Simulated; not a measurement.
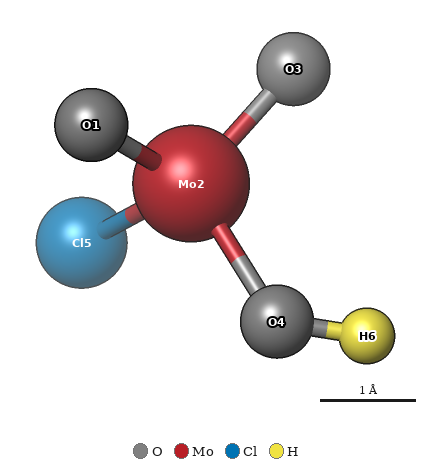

**Figure 1.** The starting structure (ball-and-stick view, seen at a tilt; atoms are numbered from 1 in the order of the input). Sticks mark near contacts. Bond lengths as drawn: Cl–Mo 2.25 Å, H–O 0.96 Å and Mo–O 1.67 to 1.86 Å.

## Molecular dynamics of MoHClO₃

MoHClO₃, computed with RKS PBE/def2-SVP.

The geometry comes from this level: PBE0-D4/def2-TZVP. Figures and captions count atoms from 1; the log counts them from 0 in places.

Input file
```yaml
crystal:
  periodic: [false, false, false]
  atoms:
    - {symbol: O, position_ang: [1.278837, -1.041280, 1.055464]}
    - {symbol: Mo, position_ang: [0.301851, -0.293822, -0.072322]}
    - {symbol: O, position_ang: [-0.647082, -1.464848, -0.789512]}
    - {symbol: O, position_ang: [-0.764708, 0.964392, 0.787420]}
    - {symbol: Cl, position_ang: [1.578013, 0.690367, -1.648794]}
    - {symbol: H, position_ang: [-1.704711, 1.081091, 0.621644]}
basis:
  gaussian: {orbitals: def2-SVP}
hamiltonian: {xc: {name: PBE}}
md: {timestep: 0.5 fs, n_steps: 20, ensemble: nvt_langevin, temperature: 1000, initial_velocities: maxwell_boltzmann, friction: 0.01, seed: 370}
```

Launch command:
```bash
dft run in.yaml --threads 4 --pin off --events-out ev --progress --plain --max-ram 10444MiB
```

The program's output
```
Functional definition: PBE
  name "PBE"
  cite "Perdew, Burke & Ernzerhof, Phys. Rev. Lett. 77, 3865 (1996) doi:10.1103/PhysRevLett.77.3865"
  parent pbe
  parameter kappa = 0.804
  parameter beta = 0.06672455060314922
  exchange = pbe_x(kappa = kappa, mu = beta*pi^2/3)
  correlation = pbe_c(beta = beta)
985 factors; their error is unknown
mean field evaluation 1: about -20503.3077 eV, gradient 1.0e2 eV
mean field evaluation 2: about -20183.1917 eV, gradient 3.4e2 eV
mean field evaluation 4: about -20518.6342 eV, gradient 4.3e1 eV
mean field evaluation 8: about -20522.1938 eV, gradient 2.9e0 eV
mean field evaluation 16: about -20522.1794 eV, gradient 3.5e-3 eV
mean field -20522.17943548 eV, -754.1761838210 hartree, gradient 5.5e-5 eV, S^2 0.000000; 0 other end points of the search recorded, 0 dependent functions left out
the calculation of the forces begins
reference -20522.17950475 eV, -754.1761863668 hartree; 28, 28 occupied and 68, 68 virtual orbitals, 985 factors
md step     0: t =     0.00 fs  T =   833.3 K  F+E_penalty+E_count = -20522.17943548 eV  E_kin = 0.646300 eV  (31 SCF iters)
these checks for a lower state are left out or cut short: starts, cluster_reference, orbital_swaps, neighbouring_geometries, increment
985 factors; their error is unknown
mean field -20522.18524993 eV, -754.1763974983 hartree, gradient 2.5e-5 eV, S^2 0.000000; 0 other end points of the search recorded, 0 dependent functions left out
[... from here on the field's lines of each further geometry are left out, up to the last ...]
md step     1: t =     0.50 fs  T =   812.7 K  F+E_penalty+E_count = -20522.18524993 eV  E_kin = 0.630328 eV  (34 SCF iters)
md step     2: t =     1.00 fs  T =   845.3 K  F+E_penalty+E_count = -20522.18875133 eV  E_kin = 0.655577 eV  (33 SCF iters)
md step     3: t =     1.50 fs  T =   919.6 K  F+E_penalty+E_count = -20522.18975220 eV  E_kin = 0.713229 eV  (33 SCF iters)
md step     4: t =     2.00 fs  T =   801.8 K  F+E_penalty+E_count = -20522.18684260 eV  E_kin = 0.621826 eV  (34 SCF iters)
md step     5: t =     2.50 fs  T =   836.4 K  F+E_penalty+E_count = -20522.17794625 eV  E_kin = 0.648652 eV  (34 SCF iters)
md step     6: t =     3.00 fs  T =   823.8 K  F+E_penalty+E_count = -20522.16339354 eV  E_kin = 0.638881 eV  (34 SCF iters)
md step     7: t =     3.50 fs  T =   762.5 K  F+E_penalty+E_count = -20522.14328537 eV  E_kin = 0.591343 eV  (35 SCF iters)
md step     8: t =     4.00 fs  T =   799.0 K  F+E_penalty+E_count = -20522.11833478 eV  E_kin = 0.619655 eV  (35 SCF iters)
md step     9: t =     4.50 fs  T =   779.4 K  F+E_penalty+E_count = -20522.09070875 eV  E_kin = 0.604490 eV  (34 SCF iters)
md step    10: t =     5.00 fs  T =   836.3 K  F+E_penalty+E_count = -20522.06363529 eV  E_kin = 0.648583 eV  (35 SCF iters)
md step    11: t =     5.50 fs  T =   793.6 K  F+E_penalty+E_count = -20522.04084080 eV  E_kin = 0.615449 eV  (35 SCF iters)
md step    12: t =     6.00 fs  T =   764.5 K  F+E_penalty+E_count = -20522.02214850 eV  E_kin = 0.592935 eV  (35 SCF iters)
md step    13: t =     6.50 fs  T =   702.2 K  F+E_penalty+E_count = -20522.00496274 eV  E_kin = 0.544570 eV  (35 SCF iters)
md step    14: t =     7.00 fs  T =   629.7 K  F+E_penalty+E_count = -20521.98755128 eV  E_kin = 0.488404 eV  (36 SCF iters)
md step    15: t =     7.50 fs  T =   639.0 K  F+E_penalty+E_count = -20521.96890148 eV  E_kin = 0.495556 eV  (36 SCF iters)
md step    16: t =     8.00 fs  T =   595.7 K  F+E_penalty+E_count = -20521.94864465 eV  E_kin = 0.461966 eV  (36 SCF iters)
md step    17: t =     8.50 fs  T =   563.4 K  F+E_penalty+E_count = -20521.92834880 eV  E_kin = 0.436963 eV  (33 SCF iters)
md step    18: t =     9.00 fs  T =   549.5 K  F+E_penalty+E_count = -20521.91074377 eV  E_kin = 0.426139 eV  (36 SCF iters)
md step    19: t =     9.50 fs  T =   547.5 K  F+E_penalty+E_count = -20521.89836276 eV  E_kin = 0.424639 eV  (35 SCF iters)
the calculation of the forces begins
reference -20521.88947392 eV, -754.1655279301 hartree; 28, 28 occupied and 68, 68 virtual orbitals, 985 factors
985 factors; their error is unknown
mean field evaluation 192: about -20520.9449 eV, gradient 2.2e1 eV
mean field -20521.88940437 eV, -754.1655253743 hartree, gradient 1.8e-5 eV, S^2 0.000000; 1 other end points of the search recorded, 0 dependent functions left out
the calculation of the forces begins
reference -20521.88947392 eV, -754.1655279301 hartree; 28, 28 occupied and 68, 68 virtual orbitals, 985 factors
md step    20: t =    10.00 fs  T =   560.7 K  F+E_penalty+E_count = -20521.88940437 eV  E_kin = 0.434883 eV  (33 SCF iters)
```

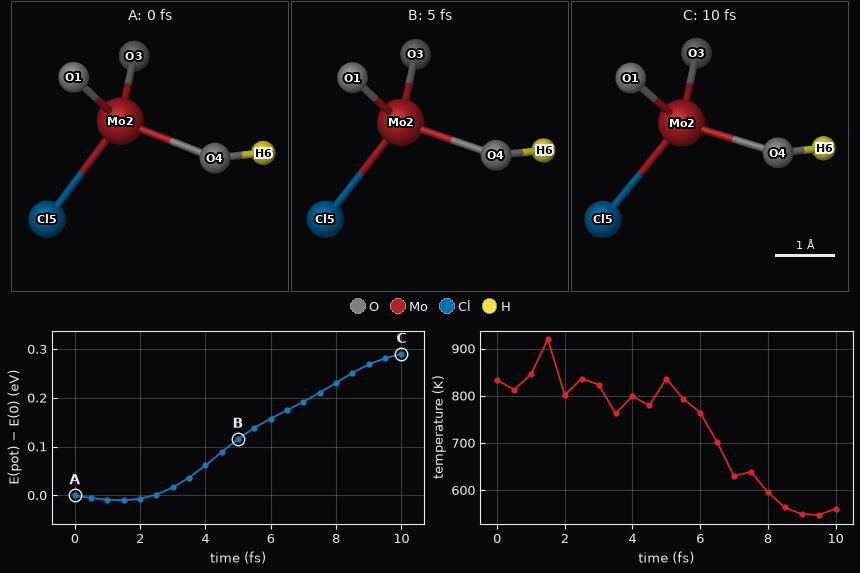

**Figure 2.** Frames of the molecular dynamics (ball-and-stick, seen at a tilt) above the curves, on which the letters mark them. The trajectory kept here has 21 frames over 10 fs. The temperature starts at 833 K, ranges from 548 to 920 K and averages 653 K over the second half. The potential energy ends 0.290 eV above its first value. After an unweighted best fit of the last frame on the first, the root-mean-square displacement is 0.07 Å.

```
Total energy: -20521.88947392 eV, -754.1655279301 hartree
Atom 0 at     1.304787    -1.035252     1.044440 Å, force     0.315439    -0.105211     0.701450 eV/Å
Atom 1 at     0.293539    -0.259970    -0.041880 Å, force    -1.812401    -3.749400    -3.425281 eV/Å
Atom 2 at    -0.724471    -1.538348    -0.813356 Å, force     2.347147     3.029502     1.779234 eV/Å
Atom 3 at    -0.853524     0.904696     0.796285 Å, force     0.066019     0.704514     0.700673 eV/Å
Atom 4 at     1.638110     0.624237    -1.697743 Å, force    -0.316345     0.014284     0.345618 eV/Å
Atom 5 at    -1.777203     0.992978     0.527287 Å, force    -0.599859     0.106310    -0.101695 eV/Å
Dipole moment:    -0.408178     0.504736     0.068490 e Å
```

Trajectory as extended XYZ (Å, eV, eV/Å), 21 frames, from step=0 to step=20
```
6
Properties=species:S:1:pos:R:3:forces:R:3 step=0 time_fs=0.0 energy=-20522.17943 temperature=833.3
O     1.2788   -1.0413    1.0555    0.8254  -0.6706   0.9868
Mo    0.3019   -0.2938   -0.0723    0.0368   1.0837  -0.2859
O    -0.6471   -1.4648   -0.7895   -0.8157  -1.0260  -0.5915
O    -0.7647    0.9644    0.7874    0.3913   0.2569   0.3990
Cl    1.5780    0.6904   -1.6488    0.3162   0.2361  -0.3928
H    -1.7047    1.0811    0.6216   -0.7540   0.1199  -0.1156
6
Properties=species:S:1:pos:R:3:forces:R:3 step=1 time_fs=0.5 energy=-20522.18525 temperature=812.7
O     1.2791   -1.0401    1.0545    0.8670  -0.6852   1.0456
Mo    0.3027   -0.2915   -0.0706   -0.2011   0.7218  -0.6037
O    -0.6513   -1.4680   -0.7910   -0.5618  -0.7088  -0.4027
O    -0.7692    0.9597    0.7863    0.3783   0.3132   0.4491
Cl    1.5800    0.6872   -1.6515    0.2980   0.2320  -0.3659
H    -1.7073    1.0728    0.6094   -0.7803   0.1271  -0.1224
6
Properties=species:S:1:pos:R:3:forces:R:3 step=2 time_fs=1.0 energy=-20522.18875 temperature=845.3
O     1.2797   -1.0389    1.0538    0.9018  -0.6954   1.0967
Mo    0.3036   -0.2893   -0.0687   -0.4487   0.3463  -0.9204
O    -0.6557   -1.4717   -0.7930   -0.2955  -0.3760  -0.2029
O    -0.7734    0.9556    0.7853    0.2897   0.3724   0.4805
Cl    1.5820    0.6839   -1.6541    0.2804   0.2283  -0.3392
H    -1.7108    1.0639    0.5965   -0.7277   0.1244  -0.1148
6
Properties=species:S:1:pos:R:3:forces:R:3 step=3 time_fs=1.5 energy=-20522.18975 temperature=919.6
O     1.2806   -1.0374    1.0533    0.9270  -0.6994   1.1369
Mo    0.3043   -0.2872   -0.0668   -0.7000  -0.0392  -1.2341
O    -0.6606   -1.4761   -0.7956   -0.0184  -0.0297   0.0070
O    -0.7774    0.9520    0.7848    0.0809   0.4378   0.4800
Cl    1.5840    0.6804   -1.6568    0.2599   0.2230  -0.3093
H    -1.7162    1.0555    0.5820   -0.5494   0.1075  -0.0805
6
Properties=species:S:1:pos:R:3:forces:R:3 step=4 time_fs=2.0 energy=-20522.18684 temperature=801.8
O     1.2816   -1.0361    1.0529    0.9421  -0.6956   1.1649
Mo    0.3048   -0.2851   -0.0649   -0.9297  -0.4069  -1.5172
O    -0.6652   -1.4808   -0.7982    0.2412   0.2967   0.2034
O    -0.7813    0.9483    0.7850   -0.2876   0.5159   0.4340
Cl    1.5860    0.6768   -1.6593    0.2387   0.2181  -0.2797
H    -1.7248    1.0485    0.5681   -0.2046   0.0718  -0.0053
6
Properties=species:S:1:pos:R:3:forces:R:3 step=5 time_fs=2.5 energy=-20522.17795 temperature=836.4
O     1.2825   -1.0351    1.0524    0.9474  -0.6837   1.1805
Mo    0.3051   -0.2831   -0.0633   -1.1331  -0.7488  -1.7636
O    -0.6696   -1.4856   -0.8005    0.4781   0.5979   0.3821
O    -0.7854    0.9448    0.7858   -0.6466   0.5834   0.3732
Cl    1.5881    0.6733   -1.6619    0.2167   0.2129  -0.2503
H    -1.7337    1.0417    0.5551    0.1374   0.0383   0.0781
6
Properties=species:S:1:pos:R:3:forces:R:3 step=6 time_fs=3.0 energy=-20522.16339 temperature=823.8
O     1.2832   -1.0345    1.0520    0.9479  -0.6669   1.1896
Mo    0.3054   -0.2811   -0.0617   -1.3292  -1.0810  -1.9950
O    -0.6742   -1.4908   -0.8026    0.7091   0.8935   0.5552
O    -0.7896    0.9415    0.7867   -0.9089   0.6316   0.3218
Cl    1.5904    0.6697   -1.6646    0.1926   0.2059  -0.2185
H    -1.7413    1.0348    0.5438    0.3885   0.0169   0.1469
6
Properties=species:S:1:pos:R:3:forces:R:3 step=7 time_fs=3.5 energy=-20522.14328 temperature=762.5
O     1.2838   -1.0340    1.0513    0.9526  -0.6540   1.2045
Mo    0.3055   -0.2791   -0.0600   -1.5044  -1.3965  -2.2305
O    -0.6786   -1.4960   -0.8047    0.9242   1.1709   0.7171
O    -0.7933    0.9381    0.7873   -1.1560   0.6852   0.2801
Cl    1.5929    0.6663   -1.6674    0.1659   0.1971  -0.1836
H    -1.7486    1.0291    0.5352    0.6177  -0.0026   0.2124
6
Properties=species:S:1:pos:R:3:forces:R:3 step=8 time_fs=4.0 energy=-20522.11833 temperature=799.0
O     1.2846   -1.0337    1.0504    0.9546  -0.6404   1.2190
Mo    0.3055   -0.2771   -0.0583   -1.6566  -1.7014  -2.4610
O    -0.6828   -1.5011   -0.8069    1.1237   1.4297   0.8683
O    -0.7972    0.9344    0.7876   -1.3927   0.7472   0.2481
Cl    1.5954    0.6629   -1.6699    0.1389   0.1890  -0.1491
H    -1.7561    1.0254    0.5281    0.8321  -0.0241   0.2747
6
Properties=species:S:1:pos:R:3:forces:R:3 step=9 time_fs=4.5 energy=-20522.09071 temperature=779.4
O     1.2857   -1.0339    1.0494    0.9428  -0.6171   1.2196
Mo    0.3053   -0.2752   -0.0565   -1.7875  -2.0015  -2.6666
O    -0.6870   -1.5063   -0.8091    1.3127   1.6767   1.0117
O    -0.8013    0.9307    0.7879   -1.5711   0.8020   0.2278
Cl    1.5981    0.6592   -1.6721    0.1121   0.1817  -0.1162
H    -1.7626    1.0225    0.5220    0.9910  -0.0417   0.3236
6
Properties=species:S:1:pos:R:3:forces:R:3 step=10 time_fs=5.0 energy=-20522.06363 temperature=836.3
O     1.2874   -1.0344    1.0485    0.9086  -0.5767   1.1962
Mo    0.3049   -0.2734   -0.0548   -1.8698  -2.2919  -2.8336
O    -0.6908   -1.5116   -0.8107    1.4802   1.9018   1.1391
O    -0.8054    0.9271    0.7883   -1.6810   0.8470   0.2214
Cl    1.6012    0.6553   -1.6744    0.0806   0.1720  -0.0795
H    -1.7676    1.0196    0.5166    1.0814  -0.0522   0.3563
6
Properties=species:S:1:pos:R:3:forces:R:3 step=11 time_fs=5.5 energy=-20522.04084 temperature=793.6
O     1.2889   -1.0353    1.0478    0.8618  -0.5273   1.1596
Mo    0.3043   -0.2716   -0.0530   -1.9202  -2.5436  -2.9619
O    -0.6939   -1.5166   -0.8117    1.6212   2.0967   1.2462
O    -0.8101    0.9240    0.7889   -1.6793   0.8693   0.2357
Cl    1.6048    0.6514   -1.6767    0.0442   0.1592  -0.0381
H    -1.7713    1.0175    0.5144    1.0722  -0.0542   0.3586
6
Properties=species:S:1:pos:R:3:forces:R:3 step=12 time_fs=6.0 energy=-20522.02215 temperature=764.5
O     1.2904   -1.0362    1.0470    0.8158  -0.4809   1.1252
Mo    0.3035   -0.2699   -0.0513   -1.9625  -2.7613  -3.0759
O    -0.6969   -1.5213   -0.8126    1.7467   2.2717   1.3431
O    -0.8152    0.9214    0.7893   -1.5178   0.8642   0.2878
Cl    1.6085    0.6475   -1.6790    0.0072   0.1456   0.0039
H    -1.7721    1.0151    0.5147    0.9106  -0.0394   0.3160
6
Properties=species:S:1:pos:R:3:forces:R:3 step=13 time_fs=6.5 energy=-20522.00496 temperature=702.2
O     1.2921   -1.0369    1.0462    0.7677  -0.4358   1.0887
Mo    0.3027   -0.2684   -0.0496   -1.9906  -2.9633  -3.1804
O    -0.7002   -1.5255   -0.8134    1.8639   2.4327   1.4334
O    -0.8203    0.9189    0.7895   -1.1786   0.8378   0.3896
Cl    1.6120    0.6437   -1.6812   -0.0298   0.1316   0.0454
H    -1.7690    1.0115    0.5167    0.5675  -0.0029   0.2233
6
Properties=species:S:1:pos:R:3:forces:R:3 step=14 time_fs=7.0 energy=-20521.98755 temperature=629.7
O     1.2939   -1.0374    1.0454    0.7166  -0.3925   1.0489
Mo    0.3017   -0.2671   -0.0481   -1.9993  -3.1262  -3.2613
O    -0.7036   -1.5292   -0.8136    1.9622   2.5657   1.5077
O    -0.8250    0.9168    0.7899   -0.7662   0.7969   0.5056
Cl    1.6157    0.6402   -1.6833   -0.0695   0.1154   0.0882
H    -1.7649    1.0075    0.5201    0.1563   0.0407   0.1109
6
Properties=species:S:1:pos:R:3:forces:R:3 step=15 time_fs=7.5 energy=-20521.96890 temperature=639.0
O     1.2955   -1.0375    1.0447    0.6662  -0.3525   1.0099
Mo    0.3005   -0.2660   -0.0468   -1.9990  -3.2529  -3.3258
O    -0.7070   -1.5321   -0.8134    2.0446   2.6744   1.5686
O    -0.8300    0.9150    0.7905   -0.4146   0.7573   0.5981
Cl    1.6196    0.6370   -1.6855   -0.1111   0.0978   0.1324
H    -1.7631    1.0033    0.5236   -0.1861   0.0758   0.0168
6
Properties=species:S:1:pos:R:3:forces:R:3 step=16 time_fs=8.0 energy=-20521.94865 temperature=595.7
O     1.2971   -1.0374    1.0444    0.6146  -0.3140   0.9691
Mo    0.2993   -0.2650   -0.0455   -1.9924  -3.3664  -3.3847
O    -0.7105   -1.5345   -0.8134    2.1219   2.7707   1.6245
O    -0.8350    0.9127    0.7911   -0.1249   0.7272   0.6739
Cl    1.6236    0.6341   -1.6877   -0.1531   0.0798   0.1773
H    -1.7629    0.9990    0.5265   -0.4661   0.1028  -0.0601
6
Properties=species:S:1:pos:R:3:forces:R:3 step=17 time_fs=8.5 energy=-20521.92835 temperature=563.4
O     1.2988   -1.0370    1.0444    0.5535  -0.2713   0.9168
Mo    0.2982   -0.2639   -0.0444   -1.9703  -3.4731  -3.4271
O    -0.7141   -1.5363   -0.8136    2.1933   2.8544   1.6752
O    -0.8399    0.9103    0.7919    0.1324   0.7029   0.7413
Cl    1.6275    0.6315   -1.6902   -0.1954   0.0617   0.2224
H    -1.7631    0.9962    0.5289   -0.7136   0.1254  -0.1286
6
Properties=species:S:1:pos:R:3:forces:R:3 step=18 time_fs=9.0 energy=-20521.91074 temperature=549.5
O     1.3006   -1.0364    1.0446    0.4765  -0.2168   0.8466
Mo    0.2968   -0.2626   -0.0436   -1.9279  -3.5833  -3.4408
O    -0.7178   -1.5375   -0.8139    2.2571   2.9280   1.7190
O    -0.8446    0.9079    0.7930    0.2526   0.6928   0.7709
Cl    1.6312    0.6291   -1.6926   -0.2357   0.0453   0.2644
H    -1.7654    0.9948    0.5297   -0.8227   0.1341  -0.1599
6
Properties=species:S:1:pos:R:3:forces:R:3 step=19 time_fs=9.5 energy=-20521.89836 temperature=547.5
O     1.3026   -1.0359    1.0446    0.3927  -0.1575   0.7696
Mo    0.2952   -0.2612   -0.0428   -1.8688  -3.6816  -3.4335
O    -0.7213   -1.5382   -0.8137    2.3075   2.9863   1.7526
O    -0.8491    0.9061    0.7945    0.2027   0.6971   0.7510
Cl    1.6346    0.6267   -1.6951   -0.2754   0.0302   0.3042
H    -1.7704    0.9936    0.5286   -0.7587   0.1255  -0.1439
6
Properties=species:S:1:pos:R:3:forces:R:3 step=20 time_fs=10.0 energy=-20521.88940 temperature=560.7
O     1.3048   -1.0353    1.0444    0.3154  -0.1052   0.7015
Mo    0.2935   -0.2600   -0.0419   -1.8124  -3.7494  -3.4253
O    -0.7245   -1.5383   -0.8134    2.3471   3.0295   1.7792
O    -0.8535    0.9047    0.7963    0.0660   0.7045   0.7007
Cl    1.6381    0.6242   -1.6977   -0.3163   0.0143   0.3456
H    -1.7772    0.9930    0.5273   -0.5999   0.1063  -0.1017
```

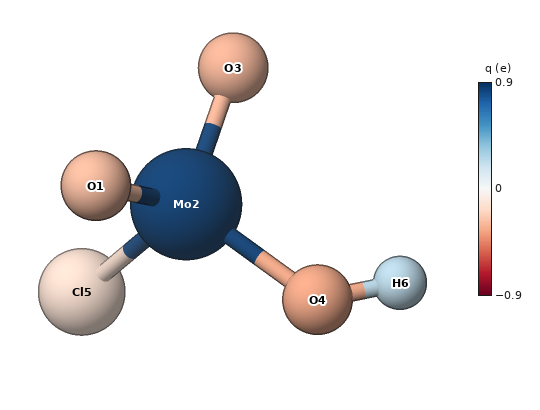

**Figure 3.** Mulliken charges, as the colour of each atom (ball-and-stick view, seen at a tilt; atoms are numbered from 1 in the order of the input). By element: O −0.35 to −0.27, Mo +0.86, Cl −0.16 and H +0.24 e.

Results in brief

```json
{"quantity": "outcome", "value": "finished"}
{"quantity": "mean temperature over the second half", "value": "653 K"}
{"quantity": "trajectory", "value": "20 steps, 10 fs"}
{"quantity": "ensemble", "value": "nvt_langevin"}
{"quantity": "temperature in the input", "value": "1000 K"}
{"quantity": "time step", "value": "0.5 fs"}
{"quantity": "potential energy (last step)", "value": "−20521.8895 eV"}
{"quantity": "SCF solution under orbital rotations (last step)", "value": "stable"}
{"quantity": "largest force (length of the vector) (last step)", "value": "5.392 eV/Å"}
{"quantity": "dipole moment (last step)", "value": "3.14 D"}
{"quantity": "hardware", "value": "4 threads of Arm Neoverse V1, 23 GiB of memory available, shared host"}
{"quantity": "wall time", "value": "22 s (CPU time 80 s)"}
{"quantity": "peak memory", "value": "0.15 GiB"}
```

Notes

So short a trajectory is not equilibrated. The logged temperature at the start can lie below the typed one, since it is counted over all degrees of freedom. The mean temperature stays far from the 1000 K of the thermostat over the second half: the run isn't equilibrated.
